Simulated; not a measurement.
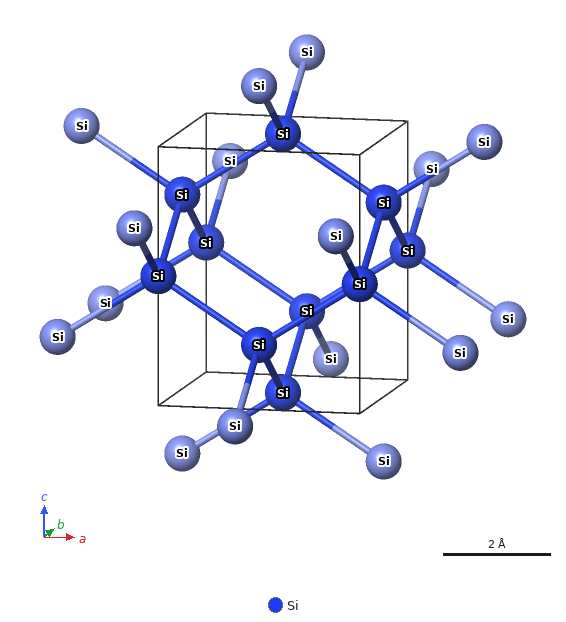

Figure 1. The structure (ball-and-stick view of the cell 2 times as large as that of the calculation, set on its symmetry axes, seen slightly off an axis; neighbours outside the cell are drawn fainter).

**Single-point calculation of Si**

System: Si (I4₁/amd, 2 atoms in the cell).
Method: DFT PBE, scalar-relativistic, plane waves, PAW, PAW set soft_1, no spin polarisation.

The structure derives from an entry of the Crystallography Open Database.

## Log
```
Engine: dft, x86_64-unknown-linux-gnu
Pseudopotentials: kind: paw
Pseudopotential: Si, paw, valence charge 4, recommended cutoff 420 eV (normal), [file]
Functional definition: PBE
  parameter kappa = 0.804
  parameter beta = 0.06672455060314922
  exchange = pbe_x(kappa = kappa, mu = beta*pi^2/3)
  correlation = pbe_c(beta = beta)
Crystal: 2 atoms, lattice volume = 36.980 Å³
Basis set: ecut = 420 eV, 717 PW (Γ), exchange–correlation on 50×50×54 points (8 copies of the dense FFT grid, shifted against one another)
Bands: 8, of which v1, the nominal top of the filled ones, is band 4 counted from 1 (3 counted from 0)
Symmetry: 16 space group operations
Space group: I41/amd (ITA 141), of the structure as read, at distance tolerance 3.3e-5 Å
k-points: 102 of 1000
Non-local potential: Si, projectors of the file, l = 0: 2, l = 1: 2, l = 2: 1
PAW form: soft (Blöchl's): semilocal exchange-correlation on the pseudo side does not see the compensation charge
PAW one-centre angular grid: Si, 110 points (default); XC on 64 Gauss nodes
Initial density: superposition of atomic densities (chi_scale 0.1, normalization cell)
Initial wavefunctions: pseudopotential atomic-orbital guess
Functional: x = pbe(κ = 0.804, μ = 0.2195149727645171), c = pbe(β = 0.06672455060314922)
SCF iter   1: F=—  HF=-1271.648814 eV  |F-HF|=—  |Δ(HF+E_count)|=         —  Δρ=5.07e-2  dr2=8.62e-1  ethr=3.10e-3  ⟨swp⟩=6.6  Hψ=7900  notcnv=0
preconditioner: auto → none  [insulator: Δε(μ)=0.199 eV  Ē_g=9.936 eV  σ=0.050 eV  W_gap=0.88  n_scr=8 (ndim 8)  ℏωp=17.3 eV  f_vac=0.000  D(μ)=0.10/eV (n_scr^D=0)  ε∞_Penn≈4.0]
SCF iter   2: F=—  HF=-1271.452318 eV  |F-HF|=—  |Δ(HF+E_count)|=   1.96e-1  Δρ=2.18e-2  dr2=1.35e-1  ethr=3.10e-3  ⟨swp⟩=2.5  Hψ=2200  notcnv=0  defer=1
SCF iter   3: F=—  HF=-1271.426200 eV  |F-HF|=—  |Δ(HF+E_count)|=   2.61e-2  Δρ=1.81e-3  dr2=7.54e-4  ethr=1.69e-3  ⟨swp⟩=2.1  Hψ=1174  notcnv=0  defer=1
SCF iter   4: F=—  HF=-1271.426490 eV  |F-HF|=—  |Δ(HF+E_count)|=   2.90e-4  Δρ=1.93e-4  dr2=6.93e-6  ethr=9.43e-6  ⟨swp⟩=2.1  Hψ=1307  notcnv=0  defer=1
SCF iter   5: F=—  HF=-1271.426506 eV  |F-HF|=—  |Δ(HF+E_count)|=   1.61e-5  Δρ=1.73e-5  dr2=1.02e-7  ethr=8.66e-8  ⟨swp⟩=2.5  Hψ=1202  notcnv=0  defer=1
SCF iter   6: F=-1271.426506 eV  HF=-1271.426506 eV  |F-HF|=1.82e-9  |Δ(HF+E_count)|=   1.49e-7  Δρ=1.81e-6  dr2=1.15e-9  ethr=1.25e-9  ⟨swp⟩=10.1  Hψ=6104  notcnv=0
SCF 1 converged in 6 iterations: F = -1271.426506 eV  dr2 = 1.15e-9
  greatest PAW one-centre occupation: 0.631 electrons in one spin orbital (limit 2), on the Si atom at site 1 (counted from 0), in its partial waves of l = 0
SCF converged after 6 iterations
Free energy (F): -1271.426506 eV
Harris-Foulkes:  -1271.426506 eV  (|F-HF|=1.82e-9)
Internal energy: -1271.426085 eV  (E = F + TS)
E sigma→0 (E₀):  -1271.426295 eV
Entropy (-TS):   -0.000421 eV (-0.211 meV/atom)
Fermi energy:    7.159836 eV
--- Per-component energies (eV) ---
  E_band       = 14.395753
  E_kinetic    = 83.811812
  E_local      = -42.960432  (includes V_loc(G=0)·N_el)
  E_nonlocal   = 46.607999
  E_hartree    = 13.608880
  E_xc         = -113.994233
  E_vxc        = -96.896304  (∫ρ·V_xc dr)
  E_paw        = -1023.404828  (= ΣΔE_a)
  E_vpaw       = -3.385005  (= ΣTr[D̂ρ^β])
  E_aug_tail   = 0.000075  (compensation charges beyond the density's cutoff)
  E_ewald      = -235.095357
  E_smearing   = -0.000421  (= −TS)
  E_closure    = -0.000000  (closes the sum)
  Σ components = -1271.426506   (vs F -1271.426506, Δ=0.00e0)
--- Forces (eV/Å), atoms counted from 1 ---
  atom   1  Si    -0.00000000    -0.00000000     0.00000000
  atom   2  Si     0.00000000    -0.00000000     0.00000000
  max |Σ_I F_I| component: 1.39e-17 eV/Å
--- Stress (GPa, compression-positive) ---
        7.957583       0.000000       0.000000
        0.000000       7.957583       0.000000
        0.000000       0.000000      15.198553
  P = ⅓ Tr σ = 10.3712 GPa (103.712 kbar)
--- Band table (eV; the first three rows and the last of 102) ---
  k-point 0: bands = ["-5.4349", "6.8703", "6.8703", "7.5744", "9.4876", "9.8798", "9.8798", "11.2645"]
  k-point 1: bands = ["-5.2939", "5.8942", "6.6193", "7.2077", "9.5988", "10.1643", "10.1674", "12.0761"]
  k-point 2: bands = ["-4.8772", "3.9875", "6.1327", "6.8364", "9.3421", "10.4770", "10.7213", "13.7200"]
  k-point 101: bands = ["-0.5120", "-0.5120", "3.4665", "3.4665", "7.0604", "7.0604", "17.6692", "17.6692"]
```

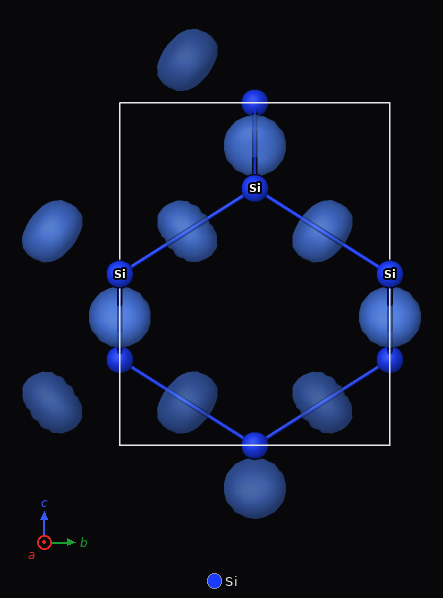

Figure 2. Isosurface of the electron localisation function at 0.9 (blue), seen along the a axis. Only the valence region is drawn (cores and ρ < 0.01 e/Å³ removed). Sticks mark near contacts. The outline is the cell set on symmetry axes. Along the contacts the grid gives the following. Si–Si (2.30 Å): the ELF peaks at about 0.95 between the atoms, which marks localised, shared-pair bonding. Core electrons are frozen (PAW), so the fields are smoothed inside the atomic spheres.

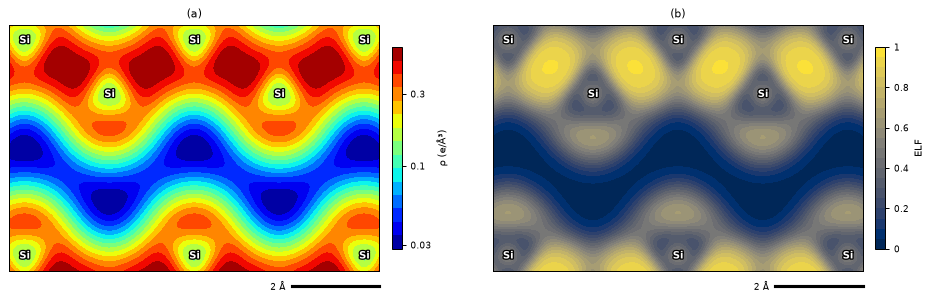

Figure 3. (a) valence electron density; (b) ELF on the (010) plane of the conventional cell. The section cuts through Si sites. Si–Si (2.30 Å): ρ is about 0.61 e/Å³ halfway, a local maximum along the line; the ELF peaks at about 0.95 between the atoms (localised, shared-pair bonding). Away from the nuclei the density in this plane falls to 0.03 e/Å³ at its lowest.

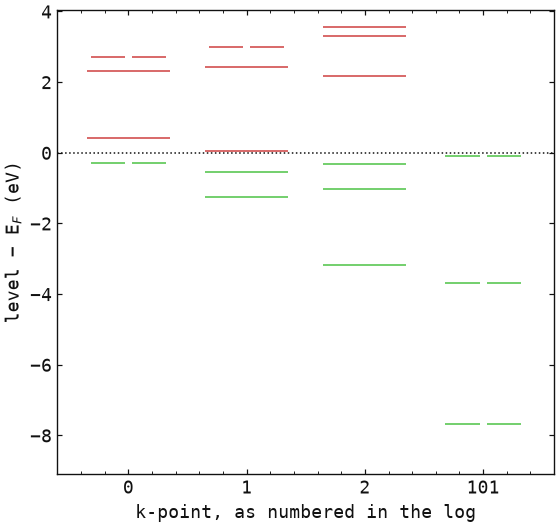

Figure 4. Kohn–Sham levels near the Fermi level (dotted) at the few k-points that the log prints; levels within 0.02 eV of each other stand side by side. The system is metallic on the full mesh.

This output came from the following input.

## Input file
```yaml
crystal:
  lattice:
    - [0.0, 2.7422858677, 2.458733509]
    - [2.7422858677, 0.0, 2.458733509]
    - [2.7422858677, 2.7422858677, 0.0]
  atoms:
    - { symbol: Si, position: [0.5, 0.5, 0.5] }
    - { symbol: Si, position: [0.75, 0.75, 0.75] }
basis:
  ecutwfc: 420
kpoints:
  mp_grid: { grid: [10, 10, 10] }
hamiltonian:
  xc: pbe
  pseudopotentials: { kind: paw, paw: { folder: soft_1 } }
scf:
  occupations: { method: gaussian, width: 0.05 }
output:
  forces: true
  stress: true
  eigenvalues: true
  write_density: true
  write_potential: true
  elf: true
  volumetric_format: npy
```

Launch command:
```bash
dft run input.yaml --threads 1 --pin off --max-ram 2048MiB --backend cpu --events-out ev --progress --plain --runs-dir out
```

## Key numbers

| quantity | value |
| --- | --- |
| outcome | converged |
| space group (tolerance 0.01 Å) | I4₁/amd (141) |
| electrons treated | 8 |
| free energy | −1271.4265 eV |
| Fermi energy | 7.160 eV |
| gap on the k-point mesh | none (metallic) |
| pressure | 10.37 GPa |
| largest force (length of the vector) | under 0.001 eV/Å |
| hardware | 1 thread of AMD EPYC (Zen 5), 64 GiB of memory available, shared host |
| wall time | 0.96 s |
| peak memory | 0.36 GiB |
